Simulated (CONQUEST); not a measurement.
# Converge calculation of MgO

- system: MgO (P1, 4 atoms in the cell)
- method: Kohn-Sham DFT of a periodic cell, PBEsol, PseudoDojo NC PBEsol, no spin polarisation (CONQUEST 1.3)

The structure derives from a Materials Project entry. It belongs to a series of runs on one base structure; here: k_mesh = [3, 3, 2].

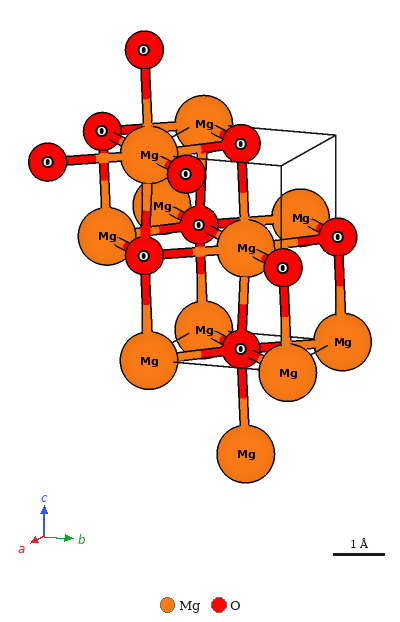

**Figure 1.** The structure (ball-and-stick view of the cell of the calculation, seen slightly off an axis; bonded neighbours outside the cell are drawn too).

Input file:
```
IO.Title MgO
IO.Coordinates coords.dat
IO.FractionalAtomicCoords T
IO.Iprint 2
IO.Iprint_init 1
General.NumberOfSpecies 2
General.PseudopotentialType hamann
AtomMove.TypeOfRun static
AtomMove.FullStress T
Grid.GridCutoff 150
DM.SolutionMethod diagon
Diag.MPMesh T
Diag.GammaCentred T
Diag.MPMeshX 3
Diag.MPMeshY 3
Diag.MPMeshZ 2
Diag.kT 0.00183747
minE.SCTolerance 1e-6
SC.MaxIters 100
IO.AtomChargeOutput T
%block ChemicalSpeciesLabel
1 24.310 Mg
2 16.000 O
%endblock
```

Launch command:
```bash
OMP_NUM_THREADS=1 Conquest
```

The program's output:
```
Simulation cell dimensions:     5.6042 a0 x     5.6042 a0 x     7.9255 a0

      Atomic coordinates (a0)
         Atom         X         Y         Z  Species
            1    2.5747    2.9811    3.8848        1
            2    5.3767    0.1790    7.8476        1
            3    0.1473    0.1398    4.0414        2
            4    2.9494    2.9419    0.0787        2

         Monkhorst-Pack mesh:   3 x   3 x   2 gamma-centred
        This calculation includes non-local pseudopotentials,
         with a maximum core radius of      9.03060065

    Job title: MgO
    Job to be run: static calculation

    Ground state search:
      Support functions represented with PAO basis
      1:1 PAO to SF mapping
      Non-spin-polarised electrons
      Solving for the K matrix using diagonalisation
      Using Fermi-Dirac smearing

    Integration grid size:     32 x   32 x   48

    Integration grid spacing:  0.175 a0 x 0.175 a0 x 0.165 a0

    Number of species:  2
    --------------------------------------------------------
    |   #  mass (au)  Charge (e)  SF Rad (a0)  NSF  Label  |
    --------------------------------------------------------
    |   1     24.310      10.000        9.282    9  Mg     |
    |   2     16.000       6.000        5.079   13  O      |
    --------------------------------------------------------
          SCF tolerance:                 0.00000100
          SCF iterations:               100

    LibXC version:  6. 2. 2
    Using the GGA functional Perdew, Burke & Ernzerhof SOL
    Using the GGA functional Perdew, Burke & Ernzerhof SOL

           radial cut-off to be used is taken to be max PAO cut-off radius for this species:    9.030601

           greatest ang. mom. for making density from PAOs:  1

           radial cut-off to be used is taken to be max PAO cut-off radius for this species:    4.856058

           greatest ang. mom. for making density from PAOs:  2
    Minimum blocs/proc is      768. Maximum blocs/proc is      768
    set_atom_dens: In set_atomic_density, electrons :      32.000000000000
 matrix_size & matrix_size_padH =           44          44

    Screened ion int: energy:    -115.103116025033 Ha

    new_SC_potl: Starting.  Tolerance:  0.10000E-05

    PulayMixSC: Starting Pulay mixing, A_up =  0.500 A_dn =  0.500
    PulayMixSC: Spin non-polarised calculation.
          Harris-Foulkes Energy            :      -151.865846114202185 Ha
          (TS=0 as O(N) or entropic contribution is negligible)
          DFT Total Energy                 :      -151.620130279460000 Ha
          Total number of electrons        :        32.000000000000007
    PulayMixSC: Pulay iteration     1 residual:              0.76528E-02
          Harris-Foulkes Energy            :      -151.777651768933737 Ha
          (TS=0 as O(N) or entropic contribution is negligible)
          DFT Total Energy                 :      -151.749746761958875 Ha
          Total number of electrons        :        31.999991623187363
    PulayMixSC: Pulay iteration     2 residual:              0.40355E-02
          Harris-Foulkes Energy            :      -151.767113624632202 Ha
          (TS=0 as O(N) or entropic contribution is negligible)
          DFT Total Energy                 :      -151.766294470166372 Ha
          Total number of electrons        :        31.999983694865968
    PulayMixSC: Pulay iteration     3 residual:              0.12892E-02
          Harris-Foulkes Energy            :      -151.766471021709719 Ha
          (TS=0 as O(N) or entropic contribution is negligible)
          DFT Total Energy                 :      -151.766457442047567 Ha
          Total number of electrons        :        31.999972337289897
    PulayMixSC: Pulay iteration     4 residual:              0.82118E-04
          Harris-Foulkes Energy            :      -151.766462231248113 Ha
          (TS=0 as O(N) or entropic contribution is negligible)
          DFT Total Energy                 :      -151.766461436022382 Ha
          Total number of electrons        :        31.999972467618306
    PulayMixSC: Pulay iteration     5 residual:              0.19743E-04
          Harris-Foulkes Energy            :      -151.766461938475885 Ha
          (TS=0 as O(N) or entropic contribution is negligible)
          DFT Total Energy                 :      -151.766461872313926 Ha
          Total number of electrons        :        31.999972263333788
    PulayMixSC: Pulay iteration     6 residual:              0.47007E-05
          Harris-Foulkes Energy            :      -151.766461905672543 Ha
          (TS=0 as O(N) or entropic contribution is negligible)
          DFT Total Energy                 :      -151.766461905634856 Ha
          Total number of electrons        :        31.999972309888086
    PulayMixSC: Pulay iteration     7 residual:              0.15305E-06
    PulayMixSC: Reached SCF tolerance of  0.15305E-06 after      7 iterations
      | Number of electrons      =        31.999972
      |* band energy as 2Tr[K.H] =       -42.468842288315869 Ha
      |  screened ion-ion energy =      -115.103116025032975 Ha
      |  Ha correction           =        -0.101187365120407 Ha
      |  XC correction           =         5.906686900509770 Ha
      |* Harris-Foulkes energy   =      -151.766461905672543 Ha
      |* DFT total energy        =      -151.766461905634856 Ha
      |  estimated accuracy      =        -0.000000000037687 Ha

    force: Forces on atoms (Ha/a0)
    force:  Atom   X              Y              Z
    force:     1   0.0222631527  -0.0033454568   0.0088446338
    force:     2   0.0222631527  -0.0033454568   0.0088446338
    force:     3  -0.0270086136   0.0025511396  -0.0095400440
    force:     4  -0.0270086136   0.0025511396  -0.0095400440

    force: Maximum force :        0.02700861(Ha/a0) on atom         4 in x direction
    force: Force Residual:        0.02657116 Ha/a0
    force: Total stress:        -10.87668470     1.66760466     1.21284963 GPa
                             1.66760466   -13.99225197    -0.09450927
                             1.21284963    -0.09450927    -6.93475597
    force: Average pressure:     10.60123088 GPa

    force: Finished force
    get_E_and_F: Change in energy during last step of electronic optimisation:  0.32803E-07

    BIBLIOGRAPHY: Please consider citing the following references in the conquest.bib file

    CONQUEST:         Bowler2002pt, Miyazaki2004, Nakata2020
    Basis:            Bowler2019
    DM:               Bowler:2006xr
    Pseudopotentials: Hamann2013, Bowler2019
    XC references from LibXC:
```

File coords.dat:
```
    5.6041865540     0.0000000000     0.0000000000
    0.0000000000     5.6041865540     0.0000000000
    0.0000000000     0.0000000000     7.9255166296
4
  0.4594165000   0.5319455000   0.4901655000 1 T T T
  0.9594165000   0.0319455000   0.9901655000 1 T T T
  0.0262915000   0.0249395000   0.5099245000 2 T T T
  0.5262915000   0.5249395000   0.0099245000 2 T T T
```

Summary:

- outcome: converged
- space group (tolerance 0.01 Å): P1 (1)
- electrons treated: 32
- free energy: −4129.7758 eV
- Fermi energy of the self-consistent step: −6.961 eV
- gap on the k-point mesh: 4.60 eV
- pressure: 10.60 GPa
- largest force (length of the vector): 1.479 eV/Å
- hardware: 1 thread of AMD EPYC (Zen 3), 24 GiB of memory available, shared host
- wall time: 35 s
- peak memory: 0.62 GiB

Notes:

Settings chosen away from the usual ones: k_mesh = [3, 3, 2]. The settings depart from the standard set-up of this series, which can bear on the numbers.
